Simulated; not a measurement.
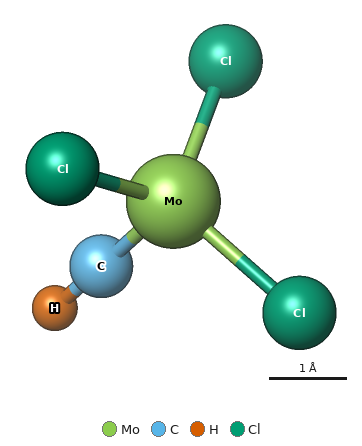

Fig. 1: The structure as given in the input (ball-and-stick view, seen at a tilt). Sticks mark near contacts.

## CHCl3Mo: single-point calculation

The run: single-point calculation of CHCl3Mo (Mo(CH)Cl3). Method and program: RHF/STO-3G.

The geometry comes from this level: PBE0-D4/def2-SVP.

## The input
```yaml
crystal:
  periodic: [false, false, false]
  atoms:
    - {symbol: Mo, position_ang: [-0.006635, -0.003713, -0.482926]}
    - {symbol: C, position_ang: [0.016486, 0.009677, 1.215075]}
    - {symbol: H, position_ang: [0.031303, 0.018208, 2.309588]}
    - {symbol: Cl, position_ang: [2.179969, -0.003251, -1.043640]}
    - {symbol: Cl, position_ang: [-1.115110, 1.889671, -1.014234]}
    - {symbol: Cl, position_ang: [-1.106012, -1.910592, -0.983863]}
basis:
  gaussian: {orbitals: STO-3G}
hamiltonian: {xc: hf}
scf: {omitted_lower_state_checks: [starts]}
output: {orbitals: {seedname: orbitals}}
```

Hardware: 4 threads of Arm Neoverse V2, 23 GiB of memory available, shared host.

Launch command:
```bash
dft run in.yaml --threads 4 --pin off --events-out ev --progress --plain --max-ram 3916MiB
```

## Output
```
Functional definition: HF
  name "HF"
  cite "Fock, Z. Phys. 61, 126 (1930) doi:10.1007/BF01340294"
  parent pbe
  exchange = exact_x
  correlation = 0
these checks for a lower state are left out or cut short: starts
710 factors; integrals over basis functions are off by at most 5.2e-4 eV
mean field evaluation 1: about -145240.1654 eV, gradient 5.9e1 eV
mean field evaluation 2: about -145240.2122 eV, gradient 5.9e1 eV
mean field evaluation 4: about -145250.0866 eV, gradient 2.9e0 eV
mean field evaluation 8: about -145250.1409 eV, gradient 3.0e-2 eV
mean field -145250.14086457 eV, -5337.8442226912 hartree, gradient 2.1e-5 eV, S^2 0.000000; 0 other end points of the search recorded, 0 dependent functions left out
reference -145250.14086457 eV, -5337.8442226912 hartree; 50, 50 occupied and 10, 10 virtual orbitals, 710 factors
Total energy: -145250.14086457 eV, -5337.8442226912 hartree
Checks for a lower state left out: starts
```

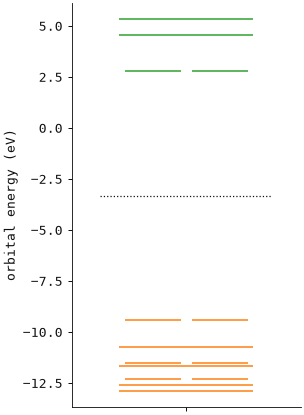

Fig. 2: Orbital energies near the frontier; the dotted line parts filled from empty levels, and levels within 0.02 eV of each other stand side by side. Highest filled −9.40 eV, lowest empty 2.78 eV, 12.18 eV apart.

## Results in brief

| quantity | value |
| --- | --- |
| outcome | converged |
| total energy | −145250.1409 eV |
| SCF solution under orbital rotations | stable |
| HOMO | −9.40 eV |
| LUMO | 2.78 eV |
| peak memory | 0.14 GiB |

Time and hardware: the run behind this (6 atoms in its input) needed 0.3 s on 4 threads of Arm Neoverse V2. The machine was shared, and the program was a development build.
